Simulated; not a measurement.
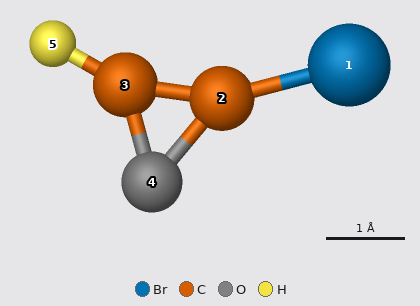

Figure 1. The input geometry (ball-and-stick view, seen on its broad side; atoms are numbered from 1 in the order of the input). Bond lengths as drawn: Br–C 1.69 Å, C–C 1.26 Å, C–H 1.08 Å and C–O 1.30 to 1.40 Å.

C2HBrO: geometry relaxation (part 1 of 2)

C2HBrO, SMILES BrC1=CO1, computed with RKS PBE-D4/def2-SVP.

The geometry: force-field start. Figures and captions count atoms from 1; the log counts them from 0 in places.

What the program printed
```
Functional definition: PBE
  name "PBE"
  cite "Perdew, Burke & Ernzerhof, Phys. Rev. Lett. 77, 3865 (1996) doi:10.1103/PhysRevLett.77.3865"
  parent pbe
  parameter kappa = 0.804
  parameter beta = 0.06672455060314922
  exchange = pbe_x(kappa = kappa, mu = beta*pi^2/3)
  correlation = pbe_c(beta = beta)
862 factors; their error is unknown
mean field evaluation 1: about -74142.1020 eV, gradient 6.1e1 eV
mean field evaluation 2: about -74066.9012 eV, gradient 1.7e2 eV
mean field evaluation 4: about -74150.0074 eV, gradient 2.4e1 eV
mean field evaluation 8: about -74151.2449 eV, gradient 1.4e-1 eV
mean field evaluation 16: about -74151.1683 eV, gradient 2.1e-4 eV
mean field -74151.16834926 eV, -2725.0051753681 hartree, gradient 5.6e-5 eV, S^2 0.000000; 0 other end points of the search recorded, 0 dependent functions left out
the calculation of the forces begins
reference -74151.16837247 eV, -2725.0051762210 hartree; 28, 28 occupied and 51, 51 virtual orbitals, 862 factors
relax step   1: F+E_penalty+E_count = -74151.26962424 eV  Δ(F+E_penalty+E_count) = +0.000e0 eV  max|allowed force component| = 9.665e0 eV/Å  Δτ_max = 0.0000 Å  (27 SCF iters, accepted)
these checks for a lower state are left out or cut short: starts, cluster_reference, orbital_swaps, neighbouring_geometries, increment
862 factors; their error is unknown
mean field -74151.96628889 eV, -2725.0344991088 hartree, gradient 1.1e-5 eV, S^2 0.000000; 0 other end points of the search recorded, 0 dependent functions left out
[... from here on the field's lines of each further geometry are left out, up to the last ...]
relax step   2: F+E_penalty+E_count = -74152.06586965 eV  Δ(F+E_penalty+E_count) = -7.962e-1 eV  max|allowed force component| = 4.321e0 eV/Å  Δτ_max = 0.0754 Å  (30 SCF iters, accepted)
relax step   3: F+E_penalty+E_count = -74152.30413872 eV  Δ(F+E_penalty+E_count) = -2.383e-1 eV  max|allowed force component| = 8.906e-1 eV/Å  Δτ_max = 0.0501 Å  (30 SCF iters, accepted)
relax step   4: F+E_penalty+E_count = -74152.31036169 eV  Δ(F+E_penalty+E_count) = -6.223e-3 eV  max|allowed force component| = 4.814e-1 eV/Å  Δτ_max = 0.0325 Å  (30 SCF iters, accepted)
relax step   5: F+E_penalty+E_count = -74152.31835127 eV  Δ(F+E_penalty+E_count) = -7.990e-3 eV  max|allowed force component| = 7.646e-2 eV/Å  Δτ_max = 0.0148 Å  (31 SCF iters, accepted)
relax step   6: F+E_penalty+E_count = -74152.31855005 eV  Δ(F+E_penalty+E_count) = -1.988e-4 eV  max|allowed force component| = 5.053e-2 eV/Å  Δτ_max = 0.0055 Å  (31 SCF iters, accepted)
relax step   7: F+E_penalty+E_count = -74152.31904403 eV  Δ(F+E_penalty+E_count) = -4.940e-4 eV  max|allowed force component| = 7.696e-2 eV/Å  Δτ_max = 0.0059 Å  (31 SCF iters, accepted)
relax step   8: F+E_penalty+E_count = -74152.31934879 eV  Δ(F+E_penalty+E_count) = -3.048e-4 eV  max|allowed force component| = 8.584e-2 eV/Å  Δτ_max = 0.0016 Å  (32 SCF iters, accepted)
relax step   9: F+E_penalty+E_count = -74152.31975331 eV  Δ(F+E_penalty+E_count) = -4.045e-4 eV  max|allowed force component| = 1.004e-1 eV/Å  Δτ_max = 0.0024 Å  (31 SCF iters, accepted)
relax step  10: F+E_penalty+E_count = -74152.32775803 eV  Δ(F+E_penalty+E_count) = -8.005e-3 eV  max|allowed force component| = 2.324e-1 eV/Å  Δτ_max = 0.0192 Å  (30 SCF iters, accepted)
relax step  11: F+E_penalty+E_count = -74152.36739365 eV  Δ(F+E_penalty+E_count) = -3.964e-2 eV  max|allowed force component| = 5.315e-1 eV/Å  Δτ_max = 0.0502 Å  (36 SCF iters, accepted)
relax step  12: F+E_penalty+E_count = -74152.47386536 eV  Δ(F+E_penalty+E_count) = -1.065e-1 eV  max|allowed force component| = 3.106e0 eV/Å  Δτ_max = 0.1268 Å  (36 SCF iters, accepted)
relax step  13: F+E_penalty+E_count = -74152.55568381 eV  Δ(F+E_penalty+E_count) = -8.182e-2 eV  max|allowed force component| = 1.245e0 eV/Å  Δτ_max = 0.0900 Å  (36 SCF iters, accepted)
relax step  14: F+E_penalty+E_count = -74152.65220187 eV  Δ(F+E_penalty+E_count) = -9.652e-2 eV  max|allowed force component| = 1.098e0 eV/Å  Δτ_max = 0.1799 Å  (36 SCF iters, accepted)
relax step  15: F+E_penalty+E_count = -74152.69442228 eV  Δ(F+E_penalty+E_count) = -4.222e-2 eV  max|allowed force component| = 5.685e-1 eV/Å  Δτ_max = 0.0947 Å  (37 SCF iters, accepted)
relax step  16: F+E_penalty+E_count = -74152.68395578 eV  Δ(F+E_penalty+E_count) = +1.047e-2 eV  max|allowed force component| = 4.291e-1 eV/Å  Δτ_max = 0.0869 Å  (31 SCF iters, rejected (line search))
relax step  17: F+E_penalty+E_count = -74152.72285439 eV  Δ(F+E_penalty+E_count) = -2.843e-2 eV  max|allowed force component| = 3.046e-1 eV/Å  Δτ_max = 0.0425 Å  (31 SCF iters, accepted)
relax step  18: F+E_penalty+E_count = -74152.75348366 eV  Δ(F+E_penalty+E_count) = -3.063e-2 eV  max|allowed force component| = 8.094e-1 eV/Å  Δτ_max = 0.0826 Å  (37 SCF iters, accepted)
relax step  19: F+E_penalty+E_count = -74152.83923567 eV  Δ(F+E_penalty+E_count) = -8.575e-2 eV  max|allowed force component| = 1.722e0 eV/Å  Δτ_max = 0.1463 Å  (37 SCF iters, accepted)
relax step  20: F+E_penalty+E_count = -74153.03330878 eV  Δ(F+E_penalty+E_count) = -1.941e-1 eV  max|allowed force component| = 2.022e0 eV/Å  Δτ_max = 0.1943 Å  (43 SCF iters, accepted)
relax step  21: F+E_penalty+E_count = -74153.33696448 eV  Δ(F+E_penalty+E_count) = -3.037e-1 eV  max|allowed force component| = 4.157e0 eV/Å  Δτ_max = 0.1959 Å  (36 SCF iters, accepted)
relax step  22: F+E_penalty+E_count = -74154.00573422 eV  Δ(F+E_penalty+E_count) = -6.688e-1 eV  max|allowed force component| = 2.311e0 eV/Å  Δτ_max = 0.1956 Å  (37 SCF iters, accepted)
relax step  23: F+E_penalty+E_count = -74154.64685341 eV  Δ(F+E_penalty+E_count) = -6.411e-1 eV  max|allowed force component| = 1.716e0 eV/Å  Δτ_max = 0.1953 Å  (36 SCF iters, accepted)
relax step  24: F+E_penalty+E_count = -74155.14129149 eV  Δ(F+E_penalty+E_count) = -4.944e-1 eV  max|allowed force component| = 1.628e0 eV/Å  Δτ_max = 0.1953 Å  (35 SCF iters, accepted)
relax step  25: F+E_penalty+E_count = -74155.47341282 eV  Δ(F+E_penalty+E_count) = -3.321e-1 eV  max|allowed force component| = 1.292e0 eV/Å  Δτ_max = 0.1948 Å  (35 SCF iters, accepted)
relax step  26: F+E_penalty+E_count = -74155.62301965 eV  Δ(F+E_penalty+E_count) = -1.496e-1 eV  max|allowed force component| = 1.421e0 eV/Å  Δτ_max = 0.1995 Å  (36 SCF iters, accepted)
relax step  27: F+E_penalty+E_count = -74155.63268763 eV  Δ(F+E_penalty+E_count) = -9.668e-3 eV  max|allowed force component| = 1.290e0 eV/Å  Δτ_max = 0.0180 Å  (30 SCF iters, accepted)
relax step  28: F+E_penalty+E_count = -74155.64848027 eV  Δ(F+E_penalty+E_count) = -1.579e-2 eV  max|allowed force component| = 5.494e-1 eV/Å  Δτ_max = 0.0902 Å  (31 SCF iters, accepted)
relax step  29: F+E_penalty+E_count = -74155.64015698 eV  Δ(F+E_penalty+E_count) = +8.323e-3 eV  max|allowed force component| = 7.312e-1 eV/Å  Δτ_max = 0.1104 Å  (30 SCF iters, rejected (line search))
relax step  30: F+E_penalty+E_count = -74155.66546330 eV  Δ(F+E_penalty+E_count) = -1.698e-2 eV  max|allowed force component| = 2.104e-1 eV/Å  Δτ_max = 0.0527 Å  (29 SCF iters, accepted)
relax step  31: F+E_penalty+E_count = -74155.66721375 eV  Δ(F+E_penalty+E_count) = -1.750e-3 eV  max|allowed force component| = 1.230e-1 eV/Å  Δτ_max = 0.0255 Å  (30 SCF iters, accepted)
the calculation of the forces begins
reference -74155.56899498 eV, -2725.1668961154 hartree; 28, 28 occupied and 51, 51 virtual orbitals, 862 factors
relax step  32: F+E_penalty+E_count = -74155.66754301 eV  Δ(F+E_penalty+E_count) = -3.293e-4 eV  max|allowed force component| = 1.540e-2 eV/Å  Δτ_max = 0.0089 Å  (30 SCF iters, accepted)
862 factors; their error is unknown
mean field evaluation 256: about -74155.4172 eV, gradient 1.0e1 eV
```

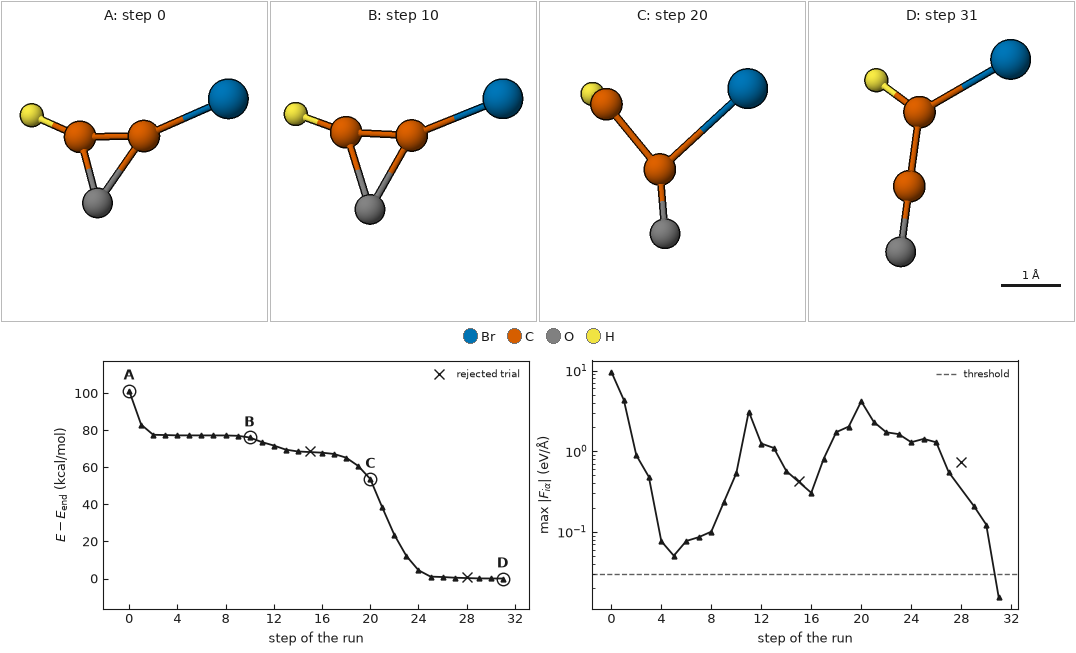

Figure 2. Frames of the relaxation (ball-and-stick view, seen at a tilt) above the curves, on which the letters mark them (the first geometry is step 0 here and step 1 in the log).

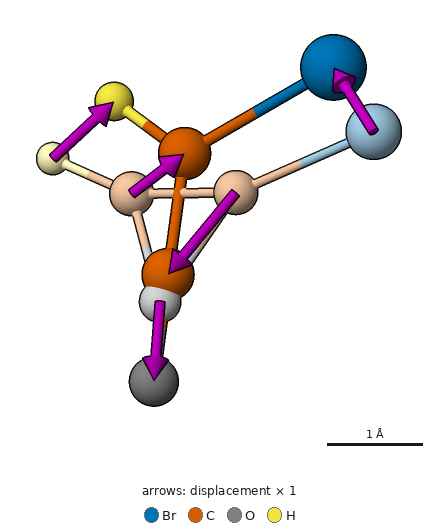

Figure 3. Start (faint) and end (solid) with the displacements as pink arrows, at true length (ball-and-stick view, seen at a tilt). The two geometries are laid on each other by the best rigid fit. Over 31 geometry steps the energy falls by 101.4 kcal/mol. The largest force component goes from 9.7 to 0.015 eV/Å. The line search rejected the trial steps at points 15, 28 (counted from 0) and went back. The atom that moves furthest after the best rigid fit is C2 (1.13 Å). By element the largest moves are C 1.13 Å, Br 0.92 Å, H 0.90 Å, O 0.88 Å. Among the contacts that change: C3–O4 1.300 → 2.503 Å, Br1–C2 1.692 → 2.800 Å, Br1–C3 2.892 → 1.896 Å, C2–O4 1.400 → 1.175 Å. New bonds form: Br1–C3 (2.89 → 1.90 Å). Bonds break: Br1–C2 (1.69 → 2.80 Å), C3–O4 (1.30 → 2.50 Å). Among the angles that change: C3–C2–O4 58.3° → 179.7°, C2–C3–H5 158.5° → 121.7°. (Atoms are counted from 1 in the order of the input.)

```
mean field -74155.56897167 eV, -2725.1668952590 hartree, gradient 1.7e-5 eV, S^2 0.000000; 1 other end points of the search recorded, 0 dependent functions left out
the calculation of the forces begins
reference -74155.56899498 eV, -2725.1668961154 hartree; 28, 28 occupied and 51, 51 virtual orbitals, 862 factors
Total energy: -74155.66756631 eV, -2725.1705185453 hartree
Atom 0 at    -1.264564     0.644877     1.461872 Å, force     0.003003    -0.001854    -0.003910 eV/Å
Atom 1 at     0.059957    -0.156895    -0.871489 Å, force    -0.006547     0.006972     0.015404 eV/Å
Atom 2 at     0.191466    -0.013729     0.442206 Å, force     0.009254    -0.004653    -0.007637 eV/Å
Atom 3 at    -0.062889    -0.280716    -2.033613 Å, force     0.002376    -0.002507    -0.001290 eV/Å
Atom 4 at     1.125930    -0.267137     0.959724 Å, force    -0.008086     0.002043    -0.002567 eV/Å
Dipole moment:     0.168049    -0.040454     0.128996 e Å
```

Trajectory as extended XYZ (Å, eV, eV/Å), 32 frames, from step=1 to step=32
```
5
Properties=species:S:1:pos:R:3:forces:R:3 step=1 energy=-74151.26962
Br   -2.0147    0.6808    0.5267   -3.9226   1.3291   0.9327
C    -0.5063    0.1391   -0.0147   -0.2345   0.6050   3.0158
C     0.6975   -0.2110    0.0677    3.6926  -0.1224   5.5196
O     0.2180   -0.2770   -1.1387   -0.1415  -1.6556  -9.6646
H     1.6554   -0.4055    0.5177    0.6060  -0.1561   0.1965
5
Properties=species:S:1:pos:R:3:forces:R:3 step=2 energy=-74152.06587
Br   -2.0858    0.7034    0.5378   -1.4560   0.4650   0.1914
C    -0.5066    0.1435    0.0070    0.5628   0.1337   1.7283
C     0.7246   -0.2153    0.0810    0.8661   0.1873   2.3942
O     0.2213   -0.2886   -1.1958   -0.1223  -0.7311  -4.3212
H     1.6965   -0.4166    0.5288    0.1494  -0.0549   0.0073
5
Properties=species:S:1:pos:R:3:forces:R:3 step=3 energy=-74152.30414
Br   -2.1341    0.7149    0.5313   -0.1464   0.0323  -0.0622
C    -0.4941    0.1488    0.0431    0.1742   0.0296   0.4741
C     0.7421   -0.2140    0.0963    0.1004   0.0745   0.5155
O     0.2128   -0.2963   -1.2430   -0.0883  -0.1365  -0.8906
H     1.7232   -0.4269    0.5309   -0.0399   0.0002  -0.0369
5
Properties=species:S:1:pos:R:3:forces:R:3 step=4 energy=-74152.31036
Br   -2.1395    0.7119    0.5022   -0.2127   0.0760   0.0703
C    -0.4865    0.1510    0.0746    0.2040  -0.0419   0.1314
C     0.7496   -0.2145    0.1073   -0.4094   0.1421   0.0585
O     0.1989   -0.2903   -1.2336   -0.0222  -0.0809  -0.4814
H     1.7275   -0.4316    0.5082    0.4403  -0.0953   0.2211
5
Properties=species:S:1:pos:R:3:forces:R:3 step=5 energy=-74152.31835
Br   -2.1452    0.7140    0.5101   -0.0136   0.0074   0.0121
C    -0.4866    0.1518    0.0706   -0.0084   0.0001   0.0049
C     0.7483   -0.2125    0.1052    0.0765  -0.0110   0.0524
O     0.1981   -0.2935   -1.2478   -0.0138  -0.0080  -0.0692
H     1.7354   -0.4334    0.5206   -0.0406   0.0116  -0.0003
5
Properties=species:S:1:pos:R:3:forces:R:3 step=6 energy=-74152.31855
Br   -2.1438    0.7158    0.5124    0.0154  -0.0039   0.0014
C    -0.4866    0.1477    0.0689    0.0137  -0.0087  -0.0211
C     0.7497   -0.2136    0.1037   -0.0161   0.0140   0.0505
O     0.1966   -0.2927   -1.2515   -0.0096   0.0000  -0.0167
H     1.7340   -0.4308    0.5252   -0.0034  -0.0014  -0.0141
5
Properties=species:S:1:pos:R:3:forces:R:3 step=7 energy=-74152.31904
Br   -2.1398    0.7153    0.5136   -0.0256   0.0093   0.0087
C    -0.4857    0.1455    0.0637    0.0528  -0.0292  -0.0738
C     0.7504   -0.2136    0.1061   -0.0018   0.0143   0.0770
O     0.1914   -0.2912   -1.2538   -0.0334   0.0121   0.0118
H     1.7336   -0.4296    0.5292    0.0081  -0.0065  -0.0237
5
Properties=species:S:1:pos:R:3:forces:R:3 step=8 energy=-74152.31935
Br   -2.1404    0.7159    0.5132    0.0028  -0.0006   0.0024
C    -0.4854    0.1443    0.0627    0.0420  -0.0261  -0.0801
C     0.7510   -0.2136    0.1074   -0.0107   0.0178   0.0858
O     0.1901   -0.2905   -1.2537   -0.0453   0.0155   0.0120
H     1.7346   -0.4296    0.5290    0.0111  -0.0067  -0.0201
```

Timing: the run behind this (5 atoms in its input) took 33 s (wall time) on 2 threads of Arm Neoverse V2. The command was `dft run in.yaml --threads 2 --pin off --events-out ev --progress --plain --max-ram 4352MiB`. The host was shared with other jobs. The program was a development build.
